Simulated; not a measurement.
# AsH₂ (doublet): wave-function methods side by side at scale of all distances = 1.760, cc-pVDZ

How much of the correlation energy of AsH₂ (doublet) does each wave-function method recover here?

The runs use an electronic-structure code, Gaussian basis; cc-pVDZ, core rule «outside noble gas», up to 14 orbitals frozen.

Plan: UHF; CCSD(T) on ROHF; CCSD(T) on UHF; BCCD(T) on ROHF; CISD; CCSDT(Q) on ROHF; CCSDT(Q) on UHF; CASSCF and MRCISD+Q, 3 electrons in 3 orbitals; CASSCF and NEVPT2, 3 electrons in 3 orbitals; CASSCF and MRCISD+Q, 7 electrons in 6 orbitals; CASSCF and NEVPT2, 7 electrons in 6 orbitals; Full CI.

22 further runs of the same task are left out: 4 for a known fault of the program, 12 that didn't finish, 6 set aside as unsound or not needed.

## (1) What is computed

The geometry derives from a PBE0/def2-TZVP stationary point (not a proven minimum). All distances are scaled together. No spin-orbit coupling is included. The filled d shell of As may be among the frozen orbitals whatever the setting's name suggests; the logs give the count.

3 atoms, charge 0, spin multiplicity 2.

Atoms are counted from 1 here; the program's logs count them from 0.

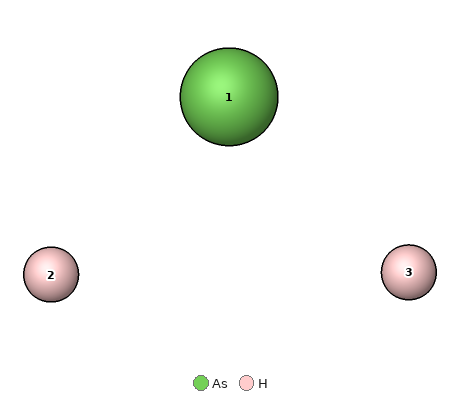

The structure; arsenic green, hydrogen pink; atoms are numbered from 1 in the order of the file.

In the tables R marks a restricted open-shell determinant and U an unrestricted one; 'pair' is the active space of 3 electrons in 3 orbitals; 'valence' is the active space of 7 electrons in 6 orbitals; energies count from the table's Hartree-Fock row.

## (2) UHF

Input file in.yaml:

```yaml
crystal:
  periodic: [false, false, false]
  atoms:
    - {symbol: As, position_ang: [0.000000, -0.049463, 0.000000]}
    - {symbol: H, position_ang: [0.000000, 1.838320, -1.911178]}
    - {symbol: H, position_ang: [0.000000, 1.838307, 1.911190]}
basis:
  gaussian: {orbitals: cc-pVDZ}
magnetization: {spin_polarized: true, initial_magnetization: 1}
hamiltonian: {xc: hf}
output: {orbitals: {seedname: orbitals}}
```

Started as:

```bash
$ dft run in.yaml --threads 1 --pin off --events-out ev --progress --plain --max-ram 2393MiB
```

Log:

```text
Functional definition: HF
  name "HF"
  cite "Fock, Z. Phys. 61, 126 (1930) doi:10.1007/BF01340294"
  parent pbe
  exchange = exact_x
  correlation = 0
417 factors; integrals over basis functions are off by at most 5.0e-4 eV
mean field evaluation 1: about -60818.0312 eV, gradient 7.7e0 eV
mean field evaluation 2: about -60818.0358 eV, gradient 7.7e0 eV
mean field evaluation 4: about -60818.8035 eV, gradient 1.8e0 eV
mean field evaluation 8: about -60818.7059 eV, gradient 8.4e-2 eV
mean field evaluation 16: about -60822.1354 eV, gradient 2.0e-3 eV
mean field evaluation 32: about -60821.3254 eV, gradient 6.0e-1 eV
mean field evaluation 64: about -60818.7057 eV, gradient 8.4e-2 eV
mean field -60822.13535759 eV, -2235.1722476673 hartree, gradient 1.4e-5 eV, S^2 2.499184; 4 other end points of the search recorded, 0 dependent functions left out
reference -60822.13535759 eV, -2235.1722476673 hartree; 18, 17 occupied and 19, 20 virtual orbitals, 417 factors
Total energy: -60822.13535759 eV, -2235.1722476673 hartree
```

Wall time 0.81 s (1 thread of Arm Neoverse V1, shared host).

From the report: ⟨S²⟩ of the determinant 2.499 (pure doublet: 0.75). The determinant is far from a pure spin state, so its energy mixes those of several spin states (harmless only where they are near-degenerate, as at dissociation).

## (3) CCSD(T) on ROHF

Edit in.yaml of step 2 so:

```diff
@@ -8,4 +8,4 @@
   gaussian: {orbitals: cc-pVDZ}
-magnetization: {spin_polarized: true, initial_magnetization: 1}
-hamiltonian: {xc: hf}
-output: {orbitals: {seedname: orbitals}}
+magnetization: {spin_polarized: false, initial_magnetization: 1}
+correlation: {method: ccsd_t, electrons: outside_noble_gas}
+output: {forces: true}
```

Launched as before.

Log, shortened:

```text
Functional definition: HF
  name "HF"
  cite "Fock, Z. Phys. 61, 126 (1930) doi:10.1007/BF01340294"
  parent pbe
[...]
417 factors; integrals over basis functions are off by at most 5.0e-4 eV
[...]
mean field -60818.61658691 eV, -2235.0429352298 hartree, gradient 4.1e-6 eV, S^2 0.750000; 14 other end points of the search recorded, 0 dependent functions left out
[...]
determinant -60818.61658691 eV, -2235.0429352298 hartree, with singles and doubles -60824.26266433 eV, -2235.2504247482 hartree
determinant -60818.35428156 eV, -2235.0332956860 hartree, with singles and doubles -60822.33150431 eV, -2235.1794559264 hartree
determinant -60818.13055785 eV, -2235.0250739915 hartree, with singles and doubles -60822.22206185 eV, -2235.1754339901 hartree
determinant -60817.01945579 eV, -2234.9842417440 hartree, with singles and doubles -60822.00998224 eV, -2235.1676402083 hartree
[...]
unrestricted determinant -60822.13535759 eV, -2235.1722476673 hartree, S^2 2.4992
14 core orbitals not correlated: weight in the atoms' cores, before any rotation towards them, 1.000 or more for the frozen orbitals, at most 0.000 for the correlated occupied ones
reference -60818.61658691 eV, -2235.0429352298 hartree; 4, 3 occupied and 19, 20 virtual orbitals, 417 factors
second order -3.63729460 eV of doubles, -0.06999536 eV of singles
cycle   1  -5.63388388 eV  change    1.2e-2 eV  update   1.7e-2
[...]
cycle  19  -5.66715564 eV  change    5.7e-7 eV  update   7.0e-7
perturbative correction -0.34369808 eV, -0.0126306716 hartree
[...]
Total energy: -60824.62744063 eV, -2235.2638300299 hartree
Atom 0 at     0.000000    -0.049463     0.000000 Å, force    -0.000000     1.360548     0.000005 eV/Å
Atom 1 at     0.000000     1.838320    -1.911178 Å, force     0.000000    -0.680277     0.698327 eV/Å
Atom 2 at     0.000000     1.838307     1.911190 Å, force     0.000000    -0.680272    -0.698331 eV/Å
Dipole moment:     0.000000    -0.146475    -0.000000 e Å
```

Wall time 5.5 s (1 thread of Arm Neoverse V1, shared host).

From the report: correlation -6.0109 eV; T1 0.134; largest double amplitude 0.24.

## (4) CCSD(T) on UHF

Edit in.yaml of step 3 so:

```diff
@@ -8,3 +8,3 @@
   gaussian: {orbitals: cc-pVDZ}
-magnetization: {spin_polarized: false, initial_magnetization: 1}
+magnetization: {spin_polarized: true, initial_magnetization: 1}
 correlation: {method: ccsd_t, electrons: outside_noble_gas}
```

Same command.

Log, shortened:

```text
Functional definition: HF
  name "HF"
  cite "Fock, Z. Phys. 61, 126 (1930) doi:10.1007/BF01340294"
  parent pbe
[...]
417 factors; integrals over basis functions are off by at most 5.0e-4 eV
[...]
mean field -60822.13535759 eV, -2235.1722476673 hartree, gradient 3.2e-6 eV, S^2 2.499184; 25 other end points of the search recorded, 0 dependent functions left out
determinant -60822.13535759 eV, -2235.1722476673 hartree, with singles and doubles -60824.33519481 eV, -2235.2530901939 hartree
determinant -60821.38135819 eV, -2235.1445387005 hartree, with singles and doubles -60823.76236714 eV, -2235.2320391653 hartree
determinant -60821.32724759 eV, -2235.1425501728 hartree, with singles and doubles -60823.69022406 eV, -2235.2293879561 hartree
determinant -60820.82271352 eV, -2235.1240088874 hartree, with singles and doubles -60823.07799240 eV, -2235.2068888576 hartree
[...]
reference -60822.13535759 eV, -2235.1722476673 hartree; 4, 3 occupied and 19, 20 virtual orbitals, 417 factors
second order -1.61600342 eV of doubles, -0.00000000 eV of singles
cycle   1  -2.20161893 eV  change   -1.8e-3 eV  update   6.1e-3
[...]
cycle  18  -2.24281637 eV  change   -4.8e-6 eV  update   9.1e-7
perturbative correction -0.08445348 eV, -0.0031036080 hartree
WARN: the results are in doubt because among natural orbitals full CI differs from the method by -0.098 eV
[...]
Total energy: -60824.46262744 eV, -2235.2577732568 hartree
Atom 0 at     0.000000    -0.049463     0.000000 Å, force     0.000000     1.406054     0.000005 eV/Å
Atom 1 at     0.000000     1.838320    -1.911178 Å, force     0.000000    -0.703030     0.718138 eV/Å
Atom 2 at     0.000000     1.838307     1.911190 Å, force    -0.000000    -0.703025    -0.718142 eV/Å
Dipole moment:     0.000000    -0.149009    -0.000000 e Å
In doubt: among natural orbitals full CI differs from the method by -0.098 eV
```

Wall time 8.5 s (1 thread of Arm Neoverse V1, shared host).

From the report: ⟨S²⟩ of the determinant 2.499 (pure doublet: 0.75); correlation -2.3273 eV; T1 0.052; largest double amplitude 0.12. The determinant is far from a pure spin state, so its energy mixes those of several spin states (harmless only where they are near-degenerate, as at dissociation). The program marks this result as in doubt; its last lines say why.

## (5) BCCD(T) on ROHF

Edit in.yaml of step 4 so:

```diff
@@ -8,4 +8,3 @@
   gaussian: {orbitals: cc-pVDZ}
-magnetization: {spin_polarized: true, initial_magnetization: 1}
-correlation: {method: ccsd_t, electrons: outside_noble_gas}
-output: {forces: true}
+magnetization: {spin_polarized: false, initial_magnetization: 1}
+correlation: {method: bccd_t, electrons: outside_noble_gas}
```

The command is unchanged.

Log, shortened:

```text
Functional definition: HF
  name "HF"
  cite "Fock, Z. Phys. 61, 126 (1930) doi:10.1007/BF01340294"
  parent pbe
[...]
417 factors; integrals over basis functions are off by at most 5.0e-4 eV
[...]
mean field -60818.61658691 eV, -2235.0429352298 hartree, gradient 4.1e-6 eV, S^2 0.750000; 14 other end points of the search recorded, 0 dependent functions left out
[...]
determinant -60818.61658691 eV, -2235.0429352298 hartree, with singles and doubles -60824.26266433 eV, -2235.2504247482 hartree
determinant -60818.35428156 eV, -2235.0332956860 hartree, with singles and doubles -60822.33150431 eV, -2235.1794559264 hartree
determinant -60818.13055785 eV, -2235.0250739915 hartree, with singles and doubles -60822.22206185 eV, -2235.1754339901 hartree
determinant -60817.01945579 eV, -2234.9842417440 hartree, with singles and doubles -60822.00998224 eV, -2235.1676402083 hartree
determinant -60817.01472641 eV, -2234.9840679424 hartree, with singles and doubles -60822.02537941 eV, -2235.1682060440 hartree
determinant -60816.79152475 eV, -2234.9758654325 hartree, with singles and doubles -60822.00676450 eV, -2235.1675219584 hartree
determinant -60816.78752763 eV, -2234.9757185413 hartree, with singles and doubles -60821.98079459 eV, -2235.1665675820 hartree
unrestricted determinant -60822.13535759 eV, -2235.1722476673 hartree, S^2 2.4992
14 core orbitals not correlated: weight in the atoms' cores, before any rotation towards them, 1.000 or more for the frozen orbitals, at most 0.000 for the correlated occupied ones
reference -60818.61658691 eV, -2235.0429352298 hartree; 4, 3 occupied and 19, 20 virtual orbitals, 417 factors
second order -3.63729460 eV of doubles, -0.06999536 eV of singles
cycle   1  -5.71312350 eV  change   -6.7e-2 eV  update   7.9e-2
[...]
cycle  21  -5.74965241 eV  change   -2.1e-7 eV  update   3.5e-6
perturbative correction -0.10888807 eV, -0.0040015628 hartree
Total energy: -60824.47512739 eV, -2235.2582326215 hartree
```

It took 6 s on 1 thread of Arm Neoverse V1, shared host.

From the report: correlation -5.8585 eV; largest double amplitude 0.13.

## (6) CISD

Edit in.yaml of step 5 so:

```diff
@@ -9,2 +9,2 @@
 magnetization: {spin_polarized: false, initial_magnetization: 1}
-correlation: {method: bccd_t, electrons: outside_noble_gas}
+correlation: {active_space: {ras: {orbitals: [3, 1, 19], electrons: 7, max_holes: 2, max_particles: 2}, fixed_orbitals: true}}
```

Launched as before.

Log, shortened:

```text
Functional definition: HF
  name "HF"
  cite "Fock, Z. Phys. 61, 126 (1930) doi:10.1007/BF01340294"
  parent pbe
[...]
417 factors; integrals over basis functions are off by at most 5.0e-4 eV
[...]
mean field -60818.61658691 eV, -2235.0429352298 hartree, gradient 4.1e-6 eV, S^2 0.750000; 12 other end points of the search recorded, 0 dependent functions left out
reference -60818.61658691 eV, -2235.0429352298 hartree; 18, 17 occupied and 19, 20 virtual orbitals, 417 factors
state -60823.38445471 eV, -2235.2181511398 hartree
Total energy: -60823.38445471 eV, -2235.2181511398 hartree
```

It took 2.4 s on 1 thread of Arm Neoverse V1, shared host.

From the report: 2,505 determinants.

## (7) CCSDT(Q) on ROHF

Edit in.yaml of step 6 so:

```diff
@@ -9,2 +9,2 @@
 magnetization: {spin_polarized: false, initial_magnetization: 1}
-correlation: {active_space: {ras: {orbitals: [3, 1, 19], electrons: 7, max_holes: 2, max_particles: 2}, fixed_orbitals: true}}
+correlation: {method: ccsdt_q, electrons: outside_noble_gas}
```

The command is unchanged.

Log, shortened:

```text
Functional definition: HF
  name "HF"
  cite "Fock, Z. Phys. 61, 126 (1930) doi:10.1007/BF01340294"
  parent pbe
[...]
674 factors; integrals over basis functions are off by at most 2.7e-7 eV
[...]
mean field -60818.61657760 eV, -2235.0429348878 hartree, gradient 3.6e-6 eV, S^2 0.750000; 13 other end points of the search recorded, 0 dependent functions left out
[...]
determinant -60818.61657760 eV, -2235.0429348878 hartree, with singles and doubles -60824.26266181 eV, -2235.2504246555 hartree
determinant -60818.35429592 eV, -2235.0332962138 hartree, with singles and doubles -60822.33152060 eV, -2235.1794565250 hartree
determinant -60817.01947452 eV, -2234.9842424323 hartree, with singles and doubles -60822.01001203 eV, -2235.1676413029 hartree
determinant -60817.01474373 eV, -2234.9840685789 hartree, with singles and doubles -60822.02540975 eV, -2235.1682071589 hartree
determinant -60816.79157567 eV, -2234.9758673041 hartree, with singles and doubles -60822.00688979 eV, -2235.1675265630 hartree
determinant -60816.78756587 eV, -2234.9757199465 hartree, with singles and doubles -60821.98095999 eV, -2235.1665736601 hartree
unrestricted determinant -60822.13537242 eV, -2235.1722482124 hartree, S^2 2.4992
14 core orbitals not correlated: weight in the atoms' cores, before any rotation towards them, 1.000 or more for the frozen orbitals, at most 0.000 for the correlated occupied ones
reference -60818.61657760 eV, -2235.0429348878 hartree; 4, 3 occupied and 19, 20 virtual orbitals, 674 factors
second order -3.63737574 eV of doubles, -0.06999538 eV of singles
cycle   1  -4.48036532 eV  change   -7.7e-1 eV  update   1.7e-1
[...]
cycle  35  -6.13550518 eV  change   -2.5e-7 eV  update   2.6e-7
perturbative correction 0.07970719 eV, 0.0029291851 hartree
Total energy: -60824.67237559 eV, -2235.2654813591 hartree
```

It took 12 s on 1 thread of Arm Neoverse V1, shared host.

From the report: correlation -6.0558 eV; T1 0.067; largest double amplitude 0.39.

## (8) CCSDT(Q) on UHF

Edit in.yaml of step 7 so:

```diff
@@ -8,3 +8,3 @@
   gaussian: {orbitals: cc-pVDZ}
-magnetization: {spin_polarized: false, initial_magnetization: 1}
+magnetization: {spin_polarized: true, initial_magnetization: 1}
 correlation: {method: ccsdt_q, electrons: outside_noble_gas}
```

Launched as before.

Log, shortened:

```text
Functional definition: HF
  name "HF"
  cite "Fock, Z. Phys. 61, 126 (1930) doi:10.1007/BF01340294"
  parent pbe
[...]
674 factors; integrals over basis functions are off by at most 2.7e-7 eV
[...]
mean field -60822.13537242 eV, -2235.1722482124 hartree, gradient 2.6e-6 eV, S^2 2.499185; 25 other end points of the search recorded, 0 dependent functions left out
determinant -60822.13537242 eV, -2235.1722482124 hartree, with singles and doubles -60824.33520075 eV, -2235.2530904125 hartree
determinant -60821.38138663 eV, -2235.1445397457 hartree, with singles and doubles -60823.76237684 eV, -2235.2320395221 hartree
determinant -60821.32727914 eV, -2235.1425513322 hartree, with singles and doubles -60823.69024304 eV, -2235.2293886538 hartree
determinant -60820.82275878 eV, -2235.1240105508 hartree, with singles and doubles -60823.07803331 eV, -2235.2068903611 hartree
[...]
determinant -60819.03278178 eV, -2235.0582301092 hartree, with singles and doubles -60821.43779897 eV, -2235.1466128610 hartree
determinant -60820.37881677 eV, -2235.1076959830 hartree, with singles and doubles -60824.23246545 eV, -2235.2493149599 hartree
determinant -60818.70604558 eV, -2235.0462227753 hartree, with singles and doubles -60824.22464229 eV, -2235.2490274641 hartree
14 core orbitals not correlated: weight in the atoms' cores, before any rotation towards them, 1.000 or more for the frozen orbitals, at most 0.000 for the correlated occupied ones
reference -60822.13537242 eV, -2235.1722482124 hartree; 4, 3 occupied and 19, 20 virtual orbitals, 674 factors
second order -1.61600524 eV of doubles, -0.00000000 eV of singles
cycle   1  -1.95321019 eV  change   -3.4e-1 eV  update   5.1e-2
[...]
cycle  32  -2.46055098 eV  change    5.9e-8 eV  update   3.8e-7
perturbative correction -0.01075772 eV, -0.0003953389 hartree
Total energy: -60824.60668112 eV, -2235.2630671319 hartree
```

It took 14 s on 1 thread of Arm Neoverse V1, shared host.

From the report: ⟨S²⟩ of the determinant 2.499 (pure doublet: 0.75); correlation -2.4713 eV; T1 0.088; largest double amplitude 0.25. The determinant is far from a pure spin state, so its energy mixes those of several spin states (harmless only where they are near-degenerate, as at dissociation).

[end of part 1 of 2]
